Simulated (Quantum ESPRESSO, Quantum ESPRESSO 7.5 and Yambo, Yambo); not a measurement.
# ZrS2 (P-3m1): G0W0 with Yambo, start to end

Wanted: ground state, empty states, screening and self-energy for ZrS2 (P-3m1).

Method: PBE and many-body steps on it, plane waves, in Quantum ESPRESSO 7.5 and Yambo 5.3.0.

**Experimental background.**

- Gap 1.68 eV: fundamental indirect gap, quoted from earlier experiment; bulk crystal (quoted in “Stress-Tuned Optical Transitions in Layered 1T-MX2 (M= Hf, Zr, Sn; X= S, Se) Crystals”, 2022, arxiv:2210.12074).

## 1. Starting point

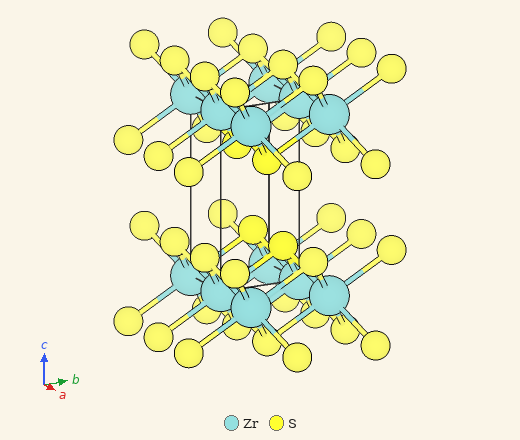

The cell as given, slightly off an axis (zirconium light teal, sulfur yellow). 2×1×1 cells are drawn. Some periodic images of atoms are drawn too.

As a file:

```cif
data_structure
_symmetry_space_group_name_H-M 'P 1'
_symmetry_Int_Tables_number 1
_cell_length_a 3.6914
_cell_length_b 3.6914
_cell_length_c 6.0411
_cell_angle_alpha 90.000
_cell_angle_beta 90.000
_cell_angle_gamma 120.000
_cell_volume 71.29
loop_
_atom_site_label
_atom_site_type_symbol
_atom_site_fract_x
_atom_site_fract_y
_atom_site_fract_z
_atom_site_occupancy
Zr1 Zr 0.00000 0.00000 0.00000 1
S2 S 0.66667 0.33333 0.76209 1
S3 S 0.33333 0.66667 0.23791 1
```

The cell and positions are those that the Materials Project relaxed with its own functionals (PBE, PBE+U or r2SCAN), kept fixed.

## 2. Ground state

This step: Quantum ESPRESSO 7.5; DFT, PBE, plane waves, norm-conserving pseudopotentials.

The ground-state density comes first.

pw.in

```
&control
  calculation = 'scf'
  prefix = 'x'
  outdir = 'o'
  pseudo_dir = 'pseudo'
/
&system
  ibrav = 0
  nat = 3
  ntyp = 2
  ecutwfc = 58.0
  nbnd = 17
  force_symmorphic = .true.
/
&electrons
  conv_thr = 1e-10
  electron_maxstep = 80
  mixing_beta = 0.5
/
ATOMIC_SPECIES
  Zr 91.224 Zr.upf
  S 32.06 S.upf
CELL_PARAMETERS angstrom
  3.6913825498 0.0000000000 0.0000000000
  -1.8456912749 3.1968310632 0.0000000000
  0.0000000000 0.0000000000 6.0410770100
ATOMIC_POSITIONS crystal
  Zr 0.0000000000 0.0000000000 0.0000000000
  S 0.6666666667 0.3333333333 0.7620900300
  S 0.3333333333 0.6666666667 0.2379099700
K_POINTS automatic
  6 6 4 0 0 0
```

Run with:

```sh
$ OMP_NUM_THREADS=1 mpirun -n 4 pw.x -nk 4 -in pw.in > pw.out
```

Output:

```text
Program PWSCF v.7.5 starts

     This program is part of the open-source Quantum ESPRESSO suite
     for quantum simulation of materials; please cite
         "P. Giannozzi et al., J. Phys.:Condens. Matter 21 395502 (2009);
         "P. Giannozzi et al., J. Phys.:Condens. Matter 29 465901 (2017);
         "P. Giannozzi et al., J. Chem. Phys. 152 154105 (2020);
     in publications or presentations arising from this work. More details at
     Message from routine setup:
     using ibrav=0 with symmetry is DISCOURAGED, use correct ibrav instead

     G-vector sticks info

     bravais-lattice index     =            0
     lattice parameter (alat)  =       6.9757  a.u.
     unit-cell volume          =     481.0827 (a.u.)^3
     number of atoms/cell      =            3
     number of atomic types    =            2
     number of electrons       =        24.00
     number of Kohn-Sham states=           17
     kinetic-energy cutoff     =      58.0000  Ry
     charge density cutoff     =     232.0000  Ry
     scf convergence threshold =      1.0E-10
     mixing beta               =       0.5000
     number of iterations used =            8  plain     mixing
     Exchange-correlation= PBE
                           (   1   4   3   4   0   0   0)

     celldm(1)=   6.975702  celldm(2)=   0.000000  celldm(3)=   0.000000
     celldm(4)=   0.000000  celldm(5)=   0.000000  celldm(6)=   0.000000

     crystal axes: (cart. coord. in units of alat)
               a(1) = (   1.000000   0.000000   0.000000 )
               a(2) = (  -0.500000   0.866025   0.000000 )
               a(3) = (   0.000000   0.000000   1.636535 )

     reciprocal axes: (cart. coord. in units 2 pi/alat)
               b(1) = (  1.000000  0.577350 -0.000000 )
               b(2) = (  0.000000  1.154701  0.000000 )
               b(3) = (  0.000000 -0.000000  0.611047 )
     Pseudo is Norm-conserving + core correction, Zval = 12.0
     Generated using ONCVPSP code by D. R. Hamann
     Using radial grid of 1622 points,  6 beta functions with:
     Pseudo is Norm-conserving + core correction, Zval =  6.0
     Generated using ONCVPSP code by D. R. Hamann
     Using radial grid of 1146 points,  6 beta functions with:
     Zr               12.00    91.22400     Zr( 1.00)
     S                 6.00    32.06000     S ( 1.00)

     12 Sym. Ops., with inversion, found

   Cartesian axes

     site n.     atom                  positions (alat units)
         1        Zr     tau(   1) = (   0.0000000   0.0000000   0.0000000  )
         2        S      tau(   2) = (   0.5000000   0.2886751   1.2471871  )
         3        S      tau(   3) = (  -0.0000000   0.5773503   0.3893480  )

     number of k points=    24
                       cart. coord. in units 2pi/alat
        k(    1) = (   0.0000000   0.0000000   0.0000000), wk =   0.0138889
        k(    2) = (   0.0000000   0.0000000   0.1527618), wk =   0.0277778
        k(    3) = (   0.0000000   0.0000000  -0.3055235), wk =   0.0138889
        k(    4) = (   0.0000000   0.1924501   0.0000000), wk =   0.0833333
        k(    5) = (   0.0000000   0.1924501   0.1527618), wk =   0.0833333
        k(    6) = (   0.0000000   0.1924501  -0.3055235), wk =   0.0833333
        k(    7) = (   0.0000000   0.3849002   0.0000000), wk =   0.0833333
        k(    8) = (   0.0000000   0.3849002   0.1527618), wk =   0.0833333
        k(    9) = (   0.0000000   0.3849002  -0.3055235), wk =   0.0833333
        k(   10) = (   0.0000000  -0.5773503   0.0000000), wk =   0.0416667
     [... 12 further rows ...]
        k(   23) = (   0.0000000   0.3849002  -0.1527618), wk =   0.0833333
        k(   24) = (  -0.1666667   0.4811252  -0.1527618), wk =   0.1666667

     Dense  grid:    28651 G-vectors     FFT dimensions: (  36,  36,  60)

     Initial potential from superposition of free atoms

     starting charge      23.9976, renormalised to      24.0000
     Starting wfcs are   18 randomized atomic wfcs

     per-process dynamical memory:    28.1 Mb

     Self-consistent Calculation

     iteration #  1     ecut=    58.00 Ry     beta= 0.50

     Threshold (ethr) on eigenvalues was too large:
     Diagonalizing with lowered threshold

     total energy              =    -145.67525709 Ry
     estimated scf accuracy    <       0.20901673 Ry

     iteration #  2     ecut=    58.00 Ry     beta= 0.50

     total energy              =    -145.70442290 Ry
     estimated scf accuracy    <       0.09304371 Ry

     iteration #  3     ecut=    58.00 Ry     beta= 0.50

     total energy              =    -145.72834994 Ry
     estimated scf accuracy    <       0.01932147 Ry

     iteration #  4     ecut=    58.00 Ry     beta= 0.50

     total energy              =    -145.73063866 Ry
     estimated scf accuracy    <       0.00108359 Ry

     iteration #  5     ecut=    58.00 Ry     beta= 0.50

     total energy              =    -145.73077656 Ry
     estimated scf accuracy    <       0.00033441 Ry

     iteration #  6     ecut=    58.00 Ry     beta= 0.50

     total energy              =    -145.73081999 Ry
     estimated scf accuracy    <       0.00000647 Ry

     iteration #  7     ecut=    58.00 Ry     beta= 0.50

     total energy              =    -145.73082376 Ry
     estimated scf accuracy    <       0.00000258 Ry

     iteration #  8     ecut=    58.00 Ry     beta= 0.50

     total energy              =    -145.73082390 Ry
     estimated scf accuracy    <       0.00000053 Ry

     iteration #  9     ecut=    58.00 Ry     beta= 0.50

     total energy              =    -145.73082399 Ry
     estimated scf accuracy    <       0.00000001 Ry

     iteration # 10     ecut=    58.00 Ry     beta= 0.50

     total energy              =    -145.73082399 Ry
     estimated scf accuracy    <          5.0E-09 Ry

     iteration # 11     ecut=    58.00 Ry     beta= 0.50

     total energy              =    -145.73082399 Ry
     estimated scf accuracy    <          3.1E-10 Ry

     iteration # 12     ecut=    58.00 Ry     beta= 0.50

     total energy              =    -145.73082399 Ry
     estimated scf accuracy    <          1.6E-10 Ry

     iteration # 13     ecut=    58.00 Ry     beta= 0.50

     End of self-consistent calculation

          k = 0.0000 0.0000 0.0000 (  3633 PWs)   bands (ev):

   -42.5191 -20.5768 -20.4289 -20.4289  -6.0855  -4.6907   2.2840   3.7141
     3.7141   6.3994   6.3994   6.4410   8.0688   8.0688   8.9109  11.4832
    11.4833

          k = 0.0000 0.0000 0.1528 (  3598 PWs)   bands (ev):

   -42.5191 -20.5769 -20.4288 -20.4288  -6.0028  -4.8235   2.6438   3.7276
     3.7276   5.7143   6.3504   6.3504   8.0561   8.0561   9.1164  11.6219
    11.6219

          k = 0.0000 0.0000-0.3055 (  3616 PWs)   bands (ev):

   -42.5191 -20.5773 -20.4288 -20.4288  -5.8994  -4.9753   3.1707   3.7414
     3.7414   4.9202   6.3023   6.3023   8.0432   8.0432   9.2256  11.7687
    11.7687

          k = 0.0000 0.1925 0.0000 (  3585 PWs)   bands (ev):

     [... further k-points ...]

     highest occupied, lowest unoccupied level (ev):     6.4410    7.5104

!    total energy              =    -145.73082399 Ry
     estimated scf accuracy    <          7.3E-13 Ry

     The total energy is the sum of the following terms:
     one-electron contribution =     -55.21019482 Ry
     hartree contribution      =      35.42546201 Ry
     xc contribution           =     -32.72898944 Ry
     ewald contribution        =     -93.21710175 Ry

     convergence has been achieved in  13 iterations

     XML data file, charge density, pseudopotentials, collected wavefunctions

=------------------------------------------------------------------------------=
   JOB DONE.
=------------------------------------------------------------------------------=
```

The job ended after 9.4 s (4 MPI ranks of Arm Neoverse V1, shared host; peak memory 0.26 GiB).

This step gave:

```yaml
total_energy: -1982.7689 eV
gap: 1.069 eV
k_of_the_valence_top: 0, 0, 0
k_of_the_conduction_bottom: 0, -0.5, -0.5
least_direct_gap: 1.628 eV
```

The gap is indirect, with the least direct gap 0.56 eV higher.

## 3. Bands along the symmetry lines

The cheap functional maps the bands first; the places of the edges decide which points the dearer methods must see.

pw.in

```
&control
  calculation = 'bands'
  prefix = 'x'
  outdir = 'o'
  pseudo_dir = 'pseudo'
/
&system
  ibrav = 0
  nat = 3
  ntyp = 2
  ecutwfc = 58.0
  nbnd = 18
  force_symmorphic = .true.
/
&electrons
  conv_thr = 1e-9
  electron_maxstep = 80
  diago_full_acc = .true.
  diago_thr_init = 5e-6
/
ATOMIC_SPECIES
  Zr 91.224 Zr.upf
  S 32.06 S.upf
CELL_PARAMETERS angstrom
  3.6913825498 0.0000000000 0.0000000000
  -1.8456912749 3.1968310632 0.0000000000
  0.0000000000 0.0000000000 6.0410770100
ATOMIC_POSITIONS crystal
  Zr 0.0000000000 0.0000000000 0.0000000000
  S 0.6666666667 0.3333333333 0.7620900300
  S 0.3333333333 0.6666666667 0.2379099700
K_POINTS crystal
  75
  0.00000000 0.00000000 0.00000000 1
  0.06250000 0.00000000 0.00000000 1
  0.12500000 0.00000000 0.00000000 1
  0.18750000 0.00000000 0.00000000 1
  0.25000000 0.00000000 0.00000000 1
  0.31250000 0.00000000 0.00000000 1
  0.37500000 0.00000000 0.00000000 1
  0.43750000 0.00000000 0.00000000 1
  0.50000000 0.00000000 0.00000000 1
  0.47916667 0.04166667 0.00000000 1
  0.45833333 0.08333333 0.00000000 1
  0.43750000 0.12500000 0.00000000 1
  0.41666666 0.16666666 0.00000000 1
  0.39583333 0.20833333 0.00000000 1
  0.37500000 0.25000000 0.00000000 1
  0.35416666 0.29166666 0.00000000 1
  0.33333333 0.33333333 0.00000000 1
  0.29166666 0.29166666 0.00000000 1
  0.25000000 0.25000000 0.00000000 1
  0.20833333 0.20833333 0.00000000 1
  0.16666666 0.16666666 0.00000000 1
  0.12500000 0.12500000 0.00000000 1
  0.08333333 0.08333333 0.00000000 1
  0.04166667 0.04166667 0.00000000 1
  0.00000000 0.00000000 0.00000000 1
  0.00000000 0.00000000 0.06250000 1
  0.00000000 0.00000000 0.12500000 1
  0.00000000 0.00000000 0.18750000 1
  0.00000000 0.00000000 0.25000000 1
  0.00000000 0.00000000 0.31250000 1
  0.00000000 0.00000000 0.37500000 1
  0.00000000 0.00000000 0.43750000 1
  0.00000000 0.00000000 0.50000000 1
  0.06250000 0.00000000 0.50000000 1
  0.12500000 0.00000000 0.50000000 1
  0.18750000 0.00000000 0.50000000 1
  0.25000000 0.00000000 0.50000000 1
  0.31250000 0.00000000 0.50000000 1
  0.37500000 0.00000000 0.50000000 1
  0.43750000 0.00000000 0.50000000 1
  0.50000000 0.00000000 0.50000000 1
  0.47916667 0.04166667 0.50000000 1
  0.45833333 0.08333333 0.50000000 1
  0.43750000 0.12500000 0.50000000 1
  0.41666666 0.16666666 0.50000000 1
  0.39583333 0.20833333 0.50000000 1
  0.37500000 0.25000000 0.50000000 1
  0.35416666 0.29166666 0.50000000 1
  0.33333333 0.33333333 0.50000000 1
  0.29166666 0.29166666 0.50000000 1
  0.25000000 0.25000000 0.50000000 1
  0.20833333 0.20833333 0.50000000 1
  0.16666666 0.16666666 0.50000000 1
  0.12500000 0.12500000 0.50000000 1
  0.08333333 0.08333333 0.50000000 1
  0.04166667 0.04166667 0.50000000 1
  0.00000000 0.00000000 0.50000000 1
  0.50000000 0.00000000 0.50000000 1
  0.50000000 0.00000000 0.43750000 1
  0.50000000 0.00000000 0.37500000 1
  0.50000000 0.00000000 0.31250000 1
  0.50000000 0.00000000 0.25000000 1
  0.50000000 0.00000000 0.18750000 1
  0.50000000 0.00000000 0.12500000 1
  0.50000000 0.00000000 0.06250000 1
  0.50000000 -0.00000000 0.00000000 1
  0.33333333 0.33333333 0.50000000 1
  0.33333333 0.33333333 0.43750000 1
  0.33333333 0.33333333 0.37500000 1
  0.33333333 0.33333333 0.31250000 1
  0.33333333 0.33333333 0.25000000 1
  0.33333333 0.33333333 0.18750000 1
  0.33333333 0.33333333 0.12500000 1
  0.33333333 0.33333333 0.06250000 1
  0.33333333 0.33333333 0.00000000 1
```

Output:

```text
[banner, memory and clock lines left out]
Program PWSCF v.7.5 starts

     Atomic positions and unit cell read from directory:
     o/x.save/

     Message from routine setup:
     using ibrav=0 with symmetry is DISCOURAGED, use correct ibrav instead

     G-vector sticks info

     bravais-lattice index     =            0
     lattice parameter (alat)  =       6.9757  a.u.
     unit-cell volume          =     481.0827 (a.u.)^3
     number of atoms/cell      =            3
     number of atomic types    =            2
     number of electrons       =        24.00
     number of Kohn-Sham states=           18
     kinetic-energy cutoff     =      58.0000  Ry
     charge density cutoff     =     232.0000  Ry
     Exchange-correlation= PBE
                           (   1   4   3   4   0   0   0)

     celldm(1)=   6.975702  celldm(2)=   0.000000  celldm(3)=   0.000000
     celldm(4)=   0.000000  celldm(5)=   0.000000  celldm(6)=   0.000000

     crystal axes: (cart. coord. in units of alat)
               a(1) = (   1.000000   0.000000   0.000000 )
               a(2) = (  -0.500000   0.866025   0.000000 )
               a(3) = (   0.000000   0.000000   1.636535 )

     reciprocal axes: (cart. coord. in units 2 pi/alat)
               b(1) = (  1.000000  0.577350 -0.000000 )
               b(2) = (  0.000000  1.154701  0.000000 )
               b(3) = (  0.000000 -0.000000  0.611047 )
     Pseudo is Norm-conserving + core correction, Zval = 12.0
     Generated using ONCVPSP code by D. R. Hamann
     Using radial grid of 1622 points,  6 beta functions with:
     Pseudo is Norm-conserving + core correction, Zval =  6.0
     Generated using ONCVPSP code by D. R. Hamann
     Using radial grid of 1146 points,  6 beta functions with:
     Zr               12.00    91.22400     Zr( 1.00)
     S                 6.00    32.06000     S ( 1.00)

     12 Sym. Ops., with inversion, found

   Cartesian axes

     site n.     atom                  positions (alat units)
         1        Zr     tau(   1) = (   0.0000000   0.0000000   0.0000000  )
         2        S      tau(   2) = (   0.5000000   0.2886751   1.2471871  )
         3        S      tau(   3) = (  -0.0000000   0.5773503   0.3893480  )

     number of k points=    75
                       cart. coord. in units 2pi/alat
        k(    1) = (   0.0000000   0.0000000   0.0000000), wk =   0.0266667
        k(    2) = (   0.0625000   0.0360844   0.0000000), wk =   0.0266667
        k(    3) = (   0.1250000   0.0721688   0.0000000), wk =   0.0266667
[...]
[... 63 further rows ...]
        k(   74) = (   0.3333333   0.5773503   0.0381904), wk =   0.0266667
        k(   75) = (   0.3333333   0.5773503   0.0000000), wk =   0.0266667

     Dense  grid:    28651 G-vectors     FFT dimensions: (  36,  36,  60)

     The potential is recalculated from file :
     o/x.save/charge-density

     Starting wfcs are   18 randomized atomic wfcs

     Band Structure Calculation

     End of band structure calculation

          k = 0.0000 0.0000 0.0000 (  3633 PWs)   bands (ev):

   -42.5191 -20.5768 -20.4289 -20.4289  -6.0855  -4.6907   2.2840   3.7141
     3.7141   6.3994   6.3994   6.4410   8.0688   8.0688   8.9109  11.4832
    11.4832  12.2539

          k = 0.0625 0.0361 0.0000 (  3615 PWs)   bands (ev):

   -42.5184 -20.5747 -20.4383 -20.4309  -6.0457  -4.7010   2.3372   3.6700
[...]
11.4636  12.4344

          k = 0.1250 0.0722 0.0000 (  3585 PWs)   bands (ev):

[...]
11.4327  12.9104

[...]
k = 0.3333 0.5774 0.0382 (  3576 PWs)   bands (ev):

[...]
11.4981  14.3450

          k = 0.3333 0.5774 0.0000 (  3576 PWs)   bands (ev):

   -42.4995 -20.5972 -20.5972 -20.5164  -4.8498  -4.8498   3.1773   3.2247
     3.2247   4.5111   4.5111   5.0699   8.6787   9.6648   9.6648  11.4796
    11.4796  14.3281

     XML data file, pseudopotentials, collected wavefunctions
```

Wall time 8.5 s (4 MPI ranks); peak memory 0.22 GiB; 33 s of CPU time.

This step gave:

| Property | Result |
| --- | --- |
| gap | 1.023 eV |
| k of the valence top | 0.125, 0, 0 |
| k of the conduction bottom | 0.5, 0, 0.5 |
| least direct gap | 1.628 eV |

The gap is 1.023 eV, −0.046 eV from the run before at this level.

The electronic bands at the labelled points (eV, zero at the top of the highest filled band):

| point | band 9 | band 10 | band 11 | band 12 | band 13 | band 14 | band 15 | band 16 |
| --- | --- | --- | --- | --- | --- | --- | --- | --- |
| Γ | -2.77 | -0.09 | -0.09 | -0.05 | 1.58 | 1.58 | 2.42 | 5.00 |
| M | -2.45 | -2.35 | -1.65 | -1.17 | 1.19 | 3.23 | 3.49 | 5.67 |
| K | -3.26 | -1.98 | -1.98 | -1.42 | 2.19 | 3.18 | 3.18 | 4.99 |
| Γ | -2.77 | -0.09 | -0.09 | -0.05 | 1.58 | 1.58 | 2.42 | 5.00 |
| A | -2.75 | -1.57 | -0.18 | -0.18 | 1.56 | 1.56 | 2.74 | 5.28 |
| L | -2.56 | -2.20 | -0.97 | -0.79 | 1.02 | 3.23 | 3.49 | 5.29 |
| H | -3.04 | -1.85 | -1.75 | -1.75 | 2.29 | 2.93 | 2.93 | 5.50 |
| A | -2.75 | -1.57 | -0.18 | -0.18 | 1.56 | 1.56 | 2.74 | 5.28 |
| jump to L | -2.56 | -2.20 | -0.97 | -0.79 | 1.02 | 3.23 | 3.49 | 5.29 |
| M | -2.45 | -2.35 | -1.65 | -1.17 | 1.19 | 3.23 | 3.49 | 5.67 |
| jump to H | -3.04 | -1.85 | -1.75 | -1.75 | 2.29 | 2.93 | 2.93 | 5.50 |
| K | -3.26 | -1.98 | -1.98 | -1.42 | 2.19 | 3.18 | 3.18 | 4.99 |

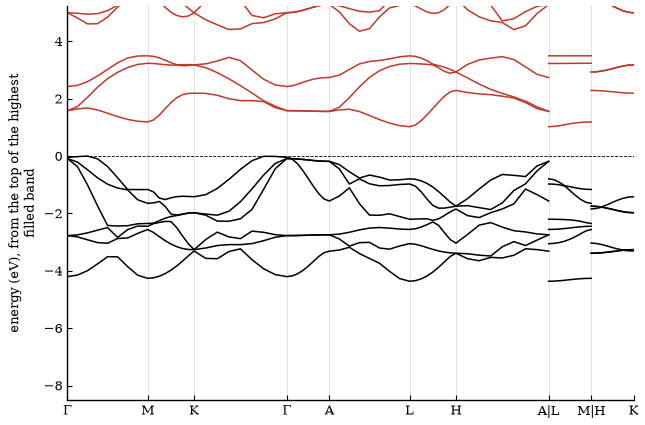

Electronic bands along the path; lines of filled and empty bands in two colours.

(Part 1 of 3 ends here.)

[Paths, hosts, dates, memory and timing lines, banners, echoed tables and standing remarks are left out of the program output.]

[Logs are printed without paths, hosts, clocks, repeated set-up lines and the standing remarks that a program may print on its own settings, such as how far it seeks lower states.]

[Runs of the session that timed out or met a known fault of the program may be left out.]

[Hosts, paths, dates, database ids (printed as entryN), source tags and the programs' standing remarks are cut or masked in the printed files.]
